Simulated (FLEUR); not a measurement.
# Magnetic state of SmCd from several starts, part 2 of 2

Aim: find out whether SmCd carries moments, and which collinear order costs least.

FLEUR MaX-R8.1; PBE with U = 6 eV on Sm f; all-electron FLAPW, Dirac cores, scalar-relativistic bands.

So far, largest spin moment in the muffin-tin sphere (μB): step 2 (start 1: ferro +) 5.79.

## (3) Order 2, typed as antiferro q=(1/2,1/2,1/2) +-

Another pattern of signs weighs the neighbour shells otherwise.

This order needs a doubled cell of 4 atoms. The mesh is halved along the doubled vector, so that both cells sample the same points. The k list default-1 (kpts.xml, not shown) is a Γ-centred 3×6×6 mesh.

File inp.xml:

```
<?xml version="1.0" encoding="UTF-8" standalone="no"?>
<fleurInput fleurInputVersion="0.39">
   <comment>
      SmCd
   </comment>
   <calculationSetup>
      <cutoffs Kmax="3.6" Gmax="10.8" GmaxXC="10.8" numbands="0"/>
      <scfLoop itmax="130" minDistance="0.0001" maxIterBroyd="15" imix="Anderson" alpha="0.05" precondParam="0.0" spinf="2.0" sdNocoIR="T"/>
      <coreElectrons ctail="T" frcor="F" kcrel="0" coretail_lmax="0"/>
      <xcFunctional name="pbe" relativisticCorrections="F"/>
      <magnetism jspins="2"/>
      <soc l_soc="F" theta="0.0" phi="0.0" spav="F"/>
      <expertModes spex="0" secvar="F"/>
      <geometryOptimization l_f="F" forcealpha="1.0" forcemix="BFGS" epsdisp="0.00001" epsforce="0.00001"/>
      <ldaU l_linMix="F" mixParam="0.05" spinf="1.0"/>
   </calculationSetup>
   <cell>
      <bzIntegration valenceElectrons="68.0" mode="hist" fermiSmearingEnergy="0.00293995">
         <kPointListSelection listName="default-1"/>
         <xi:include xmlns:xi="http://www.w3.org/2001/XInclude" href="kpts.xml"> </xi:include>
      </bzIntegration>
      <xi:include xmlns:xi="http://www.w3.org/2001/XInclude" href="sym.xml"> </xi:include>
      <bulkLattice scale="1.0">
         <bravaisMatrix>
            <row-1>   14.2523144317331987     0.0000000000000000     0.0000000000000000</row-1>
            <row-2>    7.1261572158665993     7.1261572158665993     0.0000000000000000</row-2>
            <row-3>    7.1261572158665993     0.0000000000000000     7.1261572158665993</row-3>
         </bravaisMatrix>
      </bulkLattice>
   </cell>
   <atomSpecies>
      <species name="Samarium (5.001" element="Sm" atomicNumber="62">
         <mtSphere radius="2.8" gridPoints="925" logIncrement="0.014"/>
         <atomicCutoffs lmax="10" lnonsphr="8"/>
         <electronConfig flipSpins="F">
            <coreConfig>(1s1/2) (2s1/2) (2p1/2) (2p3/2) (3s1/2) (3p1/2) (3p3/2) (4s1/2) (3d3/2) (3d5/2) (4p1/2) (4p3/2) (4d3/2) (4d5/2)</coreConfig>
            <valenceConfig>(5s1/2) (5p1/2) (5p3/2) (6s1/2) (4f5/2) (4f7/2)</valenceConfig>
            <stateOccupation state="(4f5/2)" spinUp="2.0719285714286" spinDown="0.4995"/>
            <stateOccupation state="(4f7/2)" spinUp="3.4285714285714" spinDown="0.0"/>
         </electronConfig>
         <energyParameters s="6" p="6" d="5" f="4"/>
         <ldaU l="3" U="6.0" J="0.0" l_amf="F"/>
         <lo type="SCLO" l="0" n="5" eDeriv="0"/>
         <lo type="SCLO" l="1" n="5" eDeriv="0"/>
      </species>
      <species name="Samarium (-5.001" element="Sm" atomicNumber="62">
         <mtSphere radius="2.8" gridPoints="925" logIncrement="0.014"/>
         <atomicCutoffs lmax="10" lnonsphr="8"/>
         <electronConfig flipSpins="F">
            <coreConfig>(1s1/2) (2s1/2) (2p1/2) (2p3/2) (3s1/2) (3p1/2) (3p3/2) (4s1/2) (3d3/2) (3d5/2) (4p1/2) (4p3/2) (4d3/2) (4d5/2)</coreConfig>
            <valenceConfig>(5s1/2) (5p1/2) (5p3/2) (6s1/2) (4f5/2) (4f7/2)</valenceConfig>
            <stateOccupation state="(4f5/2)" spinUp="0.4995" spinDown="2.0719285714286"/>
            <stateOccupation state="(4f7/2)" spinUp="0.0" spinDown="3.4285714285714"/>
         </electronConfig>
         <energyParameters s="6" p="6" d="5" f="4"/>
         <ldaU l="3" U="6.0" J="0.0" l_amf="F"/>
         <lo type="SCLO" l="0" n="5" eDeriv="0"/>
         <lo type="SCLO" l="1" n="5" eDeriv="0"/>
      </species>
      <species name="Cadmium (Cd)" element="Cd" atomicNumber="48">
         <mtSphere radius="2.8" gridPoints="925" logIncrement="0.014"/>
         <atomicCutoffs lmax="10" lnonsphr="8"/>
         <electronConfig flipSpins="F">
            <coreConfig>(1s1/2) (2s1/2) (2p1/2) (2p3/2) (3s1/2) (3p1/2) (3p3/2) (4s1/2) (3d3/2) (3d5/2)</coreConfig>
            <valenceConfig>(4p1/2) (4p3/2) (5s1/2) (4d3/2) (4d5/2)</valenceConfig>
         </electronConfig>
         <energyParameters s="5" p="5" d="4" f="4"/>
         <lo type="SCLO" l="1" n="4" eDeriv="0"/>
      </species>
   </atomSpecies>
   <atomGroups>
      <atomGroup species="Samarium (5.001">
         <relPos label="                   1">1.000/2.000 1.000/2.000 1.000/2.000</relPos>
         <force calculate="T" relaxXYZ="TTT"/>
      </atomGroup>
      <atomGroup species="Samarium (-5.001">
         <relPos label="                   2">.0000000000 1.000/2.000 1.000/2.000</relPos>
         <force calculate="T" relaxXYZ="TTT"/>
      </atomGroup>
      <atomGroup species="Cadmium (Cd)">
         <relPos label="                   3">-1.000/4.000 .0000000000 .0000000000</relPos>
         <relPos label="                   4">1.000/4.000 .0000000000 .0000000000</relPos>
         <force calculate="T" relaxXYZ="TTT"/>
      </atomGroup>
   </atomGroups>
   <output dos="F" band="F" slice="F">
      <bandDOS minEnergy="-.5*Htr" maxEnergy="0.5*Htr" sigma="0.015" storeEVData="T"/>
      <plotting iplot="0" polar="F">
         <plot TwoD="T" vec1="  1.0  0.0  0.0" vec2="  0.0  1.0  0.0" vec3="  0.0  0.0  1.0" zero="  0.0  0.0  0.0" file="plot"/>
      </plotting>
      <moessbauerParams electricFieldGradient="F" isomerShift="F" coreHyperfine="F" valenceHyperfine="F"/>
   </output>
</fleurInput>
```

File crystal.txt:

```
SmCd
&input film=F cartesian=F /
7.54200000000  0.00000000000  0.00000000000
3.77100000000  3.77100000000  0.00000000000
3.77100000000  0.00000000000  3.77100000000
1.8897261246
1.0 1.0 1.0

4
62 0.75000000000  0.50000000000  0.50000000000 : 5.001
62 0.25000000000  0.50000000000  0.50000000000 : -5.001
48 0.00000000000  0.00000000000  0.00000000000
48 0.50000000000  0.00000000000  0.00000000000

&kpt div1=3 div2=6 div3=6 gamma=T /
```

Run with:

```
$ OMP_NUM_THREADS=1 inpgen -f crystal.txt > inpgen.log  # inp.xml is then edited as shown
$ OMP_NUM_THREADS=1 mpirun -n 4 fleur_MPI > fleur.log
```

Log:

```text
[banner, memory and clock lines left out]
Welcome to FLEUR        (www.flapw.de)
      MaX-Release 8.1          (www.max-centre.eu)

 ========== k-point set info ==========
 Selected k-point list: default-1
 k-point list type: mesh
 3 x 6 x 6
 Number of k points: 20

 ------------Calculation Setup---------------------------
 Number of PE/node        :            4
 Number of OMP-threads    :            1
 k-points in parallel     :            4
 pe's per k-point         :            1
 No of k-point loops      :            5
 Eigenvalue solver        :       lapack
 Number of basis functions:          612
 Approximate size of matrices (H+S) per k-point:         0.006 GB
 Iteration:     1   Distance:      29.52332859 me/bohr^3
 Iteration:     2   Distance:      26.92713315 me/bohr^3
 Iteration:     3   Distance:      52.96229885 me/bohr^3
 Iteration:     4   Distance:      53.46597060 me/bohr^3
 Iteration:     5   Distance:      72.26422101 me/bohr^3
 Invalid elements in DFT+U matrix after mixing:
 Reset of history
 Iteration:     6   Distance:      74.31401012 me/bohr^3
 Iteration:     7   Distance:      23.52718217 me/bohr^3
 Iteration:     8   Distance:      19.26282126 me/bohr^3
 Iteration:     9   Distance:      17.93929929 me/bohr^3
 Iteration:    10   Distance:      21.76513517 me/bohr^3
[... 13 iterations left out ...]
 Iteration:    24   Distance:       0.04281626 me/bohr^3
 Iteration:    25   Distance:       0.02584707 me/bohr^3
 Iteration:    26   Distance:       0.00468801 me/bohr^3
 Iteration:    27   Distance:       0.01013244 me/bohr^3
 Iteration:    28   Distance:       0.01472909 me/bohr^3
 Iteration:    29   Distance:       0.00466098 me/bohr^3
 Iteration:    30   Distance:       0.00264205 me/bohr^3
 Iteration:    31   Distance:       0.00046006 me/bohr^3
 Iteration:    32   Distance:       0.00052474 me/bohr^3
 Iteration:    33   Distance:       0.00009361 me/bohr^3

 ********************************************************************
 Run finished successfully
 Stop message:
   all done
 ********************************************************************

--- out.xml (last complete iteration) ---
<iteration numberForCurrentRun="   33" overallNumber="   33">
         [... left out ...]
         <bandgap value="0.0000012112" units="eV"/>
         <sumValenceSingleParticleEnergies value="-29.5486260997" units="Htr"/>
         <FermiEnergy value="0.2890182710" units="Htr"/>
         <valenceDensity>
            <mtCharges spin="1">
               <mtCharge atomType="1" total="10.0566086" s="1.0735684" p="2.9064931" d="0.2473290" f="5.8281007"/>
               <mtCharge atomType="2" total="4.1303365" s="1.0587125" p="2.8778860" d="0.1828691" f="0.0097319"/>
               <mtCharge atomType="3" total="8.5857434" s="0.4562387" p="3.2639885" d="4.8600622" f="0.0040053"/>
            </mtCharges>
            <mtCharges spin="2">
               <mtCharge atomType="1" total="4.1303357" s="1.0587122" p="2.8778863" d="0.1828683" f="0.0097319"/>
               <mtCharge atomType="2" total="10.0566089" s="1.0735686" p="2.9064929" d="0.2473296" f="5.8281003"/>
               <mtCharge atomType="3" total="8.5857434" s="0.4562387" p="3.2639885" d="4.8600622" f="0.0040053"/>
            </mtCharges>
            <spinDependentCharge spin="1" total="34.0000003" interstitial="2.6415685" mtSpheres="31.3584319"/>
            <spinDependentCharge spin="2" total="33.9999997" interstitial="2.6415682" mtSpheres="31.3584315"/>
            <totalCharge value="68.0000000000"/>
         </valenceDensity>
         [... left out ...]
         <magneticMomentsInMTSpheres units="muBohr">
            <globalMagMoment atomType="1" vec="0.00000   0.00000   5.92628"/>
            <localMagMoment atomType="1" vec="0.00000   0.00000   5.92628"/>
            <globalMagMoment atomType="2" vec="0.00000   0.00000  -5.92627"/>
            <localMagMoment atomType="2" vec="0.00000   0.00000  -5.92627"/>
            <globalMagMoment atomType="3" vec="0.00000   0.00000   0.00000"/>
            <localMagMoment atomType="3" vec="0.00000   0.00000   0.00000"/>
         </magneticMomentsInMTSpheres>
         [... left out ...]
         <totalEnergy value="   -32061.5581893799" units="Htr">
            <sumOfEigenvalues value="   -19556.0740229968">
               <coreElectrons value="-19526.5253968971"/>
               <valenceElectrons value="-29.5486260997"/>
            </sumOfEigenvalues>
            <densityCoulombPotentialIntegral value="-52897.0414346029"/>
            <densityEffectivePotentialIntegral value="-53919.9182915003"/>
            <chargeDenXCDenIntegral value="-783.2289372230"/>
            <FockExchangeEnergyValence value="0.0000000000"/>
            <FockExchangeEnergyCore value="0.0000000000"/>
         [... left out ...]
            <dftUCorrection value="-1.2478187493"/>
            <tkbTimesEntropy value="0.0012703878"/>
            <freeEnergy value="-32061.5594597677"/>
            <extrapolationTo0K value="-32061.5588245738"/>
         </totalEnergy>
         [... left out ...]
         <ldaUDensityMatrixConvergence>
            <distance spin="1" distance="0.000009"/>
            <distance spin="2" distance="0.000009"/>
         </ldaUDensityMatrixConvergence>
         <densityConvergence units="me/bohr^3">
            <chargeDensity spin="1" distance="0.0000639129"/>
            <chargeDensity spin="2" distance="0.0000656273"/>
            <overallChargeDensity distance="0.0000895544"/>
            <spinDensity distance="0.0000936141"/>
         </densityConvergence>
      </iteration>
```

Elapsed: 1.8 min, on 4 MPI ranks of Intel Xeon Platinum 8259CL at 2.50GHz (Skylake/Cascade Lake), shared host; peak memory 0.39 GiB.

Spin moment in the muffin-tin sphere by atom:

```csv
atom,spin moment in the muffin-tin sphere (μB)
Sm1,5.93
Sm2,-5.93
Cd3,0.00
Cd4,0.00
```

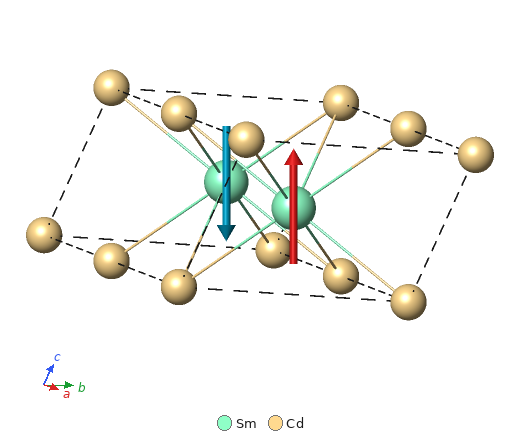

Spin moment in the muffin-tin sphere as arrows, the longest 5.93 μB. Up and down stand for the sign. Arrows give size and sign along the axis of quantisation, drawn up and down the page. The two directions have two colours. Bonds to atoms that aren't drawn are left out. Some periodic images of atoms are drawn too.

Numbers from this step:

* free energy: -872439.4781 eV
* program's band gap on this mesh (in a metal only a level spacing): 1.21e-6 eV
* magnetization: 0 μB
* final state: antiferromagnetic

It lies 1560 meV a seeded atom under the first start (under a U so large a difference can come mostly from another filling of the orbitals), and its largest moment is 5.93 μB against 5.79 μB.

## (4) Run 3 (antiferro q=(0,1/2,1/2) +-)

An opposed order shows whether neighbours prefer unlike signs.

This order needs a doubled cell of 4 atoms. The mesh is halved along the doubled vector, so that both cells sample the same points. The k list default-1 (kpts.xml, not shown) is a Γ-centred 6×3×6 mesh.

inp.xml: that of step 3 with these lines changed.

```diff
@@ -24,5 +24,5 @@
          <bravaisMatrix>
-            <row-1>   14.2523144317331987     0.0000000000000000     0.0000000000000000</row-1>
-            <row-2>    7.1261572158665993     7.1261572158665993     0.0000000000000000</row-2>
-            <row-3>    7.1261572158665993     0.0000000000000000     7.1261572158665993</row-3>
+            <row-1>    7.1261572158665993     0.0000000000000000     0.0000000000000000</row-1>
+            <row-2>    0.0000000000000000    14.2523144317331987     0.0000000000000000</row-2>
+            <row-3>    0.0000000000000000     7.1261572158665993     7.1261572158665993</row-3>
          </bravaisMatrix>
@@ -72,3 +72,3 @@
       <atomGroup species="Samarium (5.001">
-         <relPos label="                   1">1.000/2.000 1.000/2.000 1.000/2.000</relPos>
+         <relPos label="                   1">1.000/2.000 .0000000000 1.000/2.000</relPos>
          <force calculate="T" relaxXYZ="TTT"/>
@@ -76,3 +76,3 @@
       <atomGroup species="Samarium (-5.001">
-         <relPos label="                   2">.0000000000 1.000/2.000 1.000/2.000</relPos>
+         <relPos label="                   2">1.000/2.000 1.000/2.000 1.000/2.000</relPos>
          <force calculate="T" relaxXYZ="TTT"/>
@@ -80,4 +80,4 @@
       <atomGroup species="Cadmium (Cd)">
-         <relPos label="                   3">-1.000/4.000 .0000000000 .0000000000</relPos>
-         <relPos label="                   4">1.000/4.000 .0000000000 .0000000000</relPos>
+         <relPos label="                   3">.0000000000 .0000000000 .0000000000</relPos>
+         <relPos label="                   4">.0000000000 1.000/2.000 .0000000000</relPos>
          <force calculate="T" relaxXYZ="TTT"/>
```

File crystal.txt:

```
SmCd
&input film=F cartesian=F /
3.77100000000  0.00000000000  0.00000000000
0.00000000000  7.54200000000  0.00000000000
0.00000000000  3.77100000000  3.77100000000
1.8897261246
1.0 1.0 1.0

4
62 0.50000000000  0.00000000000  0.50000000000 : 5.001
62 0.50000000000  0.50000000000  0.50000000000 : -5.001
48 0.00000000000  0.00000000000  0.00000000000
48 0.00000000000  0.50000000000  0.00000000000

&kpt div1=6 div2=3 div3=6 gamma=T /
```

Log:

```text
[banner, memory and clock lines left out]
Welcome to FLEUR        (www.flapw.de)
      MaX-Release 8.1          (www.max-centre.eu)

 ========== k-point set info ==========
 Selected k-point list: default-1
 k-point list type: mesh
 6 x 3 x 6
 Number of k points: 32

 [... set-up left out ...]
 Iteration:     1   Distance:      34.21343317 me/bohr^3
 Iteration:     2   Distance:      31.65471388 me/bohr^3
 Iteration:     3   Distance:      25.93752568 me/bohr^3
 Iteration:     4   Distance:      20.52312443 me/bohr^3
 Iteration:     5   Distance:      49.35139467 me/bohr^3
[...]
[... left out ...]
            <freeEnergy value="-32061.5610907529"/>
            <extrapolationTo0K value="-32061.5603287234"/>
         </totalEnergy>
         [... left out ...]
         <ldaUDensityMatrixConvergence>
            <distance spin="1" distance="0.000003"/>
            <distance spin="2" distance="0.000010"/>
         </ldaUDensityMatrixConvergence>
         <densityConvergence units="me/bohr^3">
            <chargeDensity spin="1" distance="0.0000319556"/>
            <chargeDensity spin="2" distance="0.0000658599"/>
            <overallChargeDensity distance="0.0000733500"/>
            <spinDensity distance="0.0000730559"/>
         </densityConvergence>
      </iteration>
```

The job ended after 8.2 min (4 MPI ranks; peak memory 0.46 GiB; 33 min of CPU time).

Spin moment in the muffin-tin sphere by atom:

```csv
atom,spin moment in the muffin-tin sphere (μB)
Sm1,5.97
Sm2,-5.97
Cd3,0.00
Cd4,0.00
```

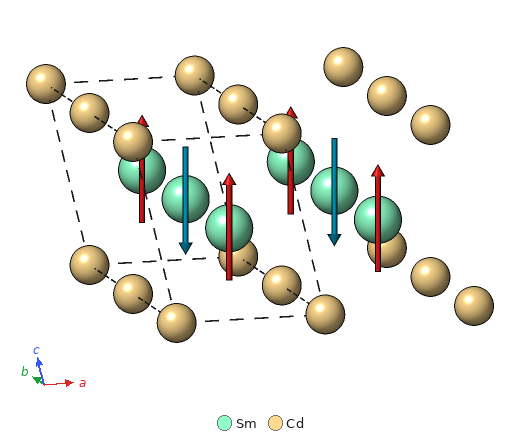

Spin moment in the muffin-tin sphere as arrows, the longest 5.97 μB. Up and down stand for the sign. Arrows give size and sign along the axis of quantisation, drawn up and down the page. The two directions have two colours. 2×1×1 cells are drawn. Some periodic images of atoms are drawn too.

Numbers from this step:

- free energy: -872439.5225 eV
- program's band gap on this mesh (in a metal only a level spacing): 5.84e-6 eV
- magnetization: 0 μB
- final state: antiferromagnetic

It lies 1582 meV a seeded atom under the first start (under a U so large a difference can come mostly from another filling of the orbitals), and its largest moment is 5.97 μB against 5.79 μB.

## (5) The states side by side

Free energies are divided by the number of seeded atoms, so that cells of unlike size compare. Wavevectors q in the names are fractions of the primitive cell's reciprocal vectors.

Orders:

| start | final state | typed order kept | energy over the lowest (meV a seeded atom) | largest sphere moment (μB) | net moment (μB a primitive cell) | mesh matched | CPU time (s) |
| --- | --- | --- | --- | --- | --- | --- | --- |
| ferro + | ferromagnetic | yes | 1582 | 5.791 | 5.985 | yes | 158.6 |
| antiferro q=(1/2,1/2,1/2) +- | antiferromagnetic | yes | 22.19 | 5.926 | 0 | yes | 442.9 |
| antiferro q=(0,1/2,1/2) +- | antiferromagnetic | yes | 0 | 5.972 | 0 | yes | 1966 |

Eigenvalues of the occupation matrices of the first corrected atom:

```
                       start                       majority spin                       minority spin
                     ferro +  0.98 0.98 0.98 0.98 0.58 0.58 0.58  0.00 0.00 0.00 0.00 0.00 0.00 0.00
antiferro q=(1/2,1/2,1/2) +-  0.98 0.98 0.97 0.97 0.96 0.96 0.00  0.00 0.00 0.00 0.00 0.00 0.00 0.00
  antiferro q=(0,1/2,1/2) +-  0.98 0.98 0.97 0.97 0.96 0.96 0.00  0.00 0.00 0.00 0.00 0.00 0.00 0.00
```

## (6) What came out

```json
{
 "moments, largest by run": "5.79, 5.93, 5.97 μB",
 "spread of the energies": "1582 meV a seeded atom"
}
```

In words: No order can be named lowest. Under a U these runs seem to end in unlike orbital states: the occupations of the corrected shell differ between them, or their energies lie too far apart for exchange. The differences are then no exchange energies. Open f shells have many stationary orbital fillings, so the state need not be the lowest, and spin-only moments miss the orbital part.

[Logs and program files are shortened in this print: banners, set-up blocks, solver, clock and traceback lines can be left out without a mark of their own.]

[Logs are printed without paths, hosts, clocks, repeated set-up lines and the standing remarks that a program may print on its own settings, such as how far it seeks lower states.]

[Hosts, paths, dates, database ids (printed as entryN), source tags and the programs' standing remarks are cut or masked in the printed files.]

[Where a cell is said to come from a database of computed structures, the database is the Materials Project.]
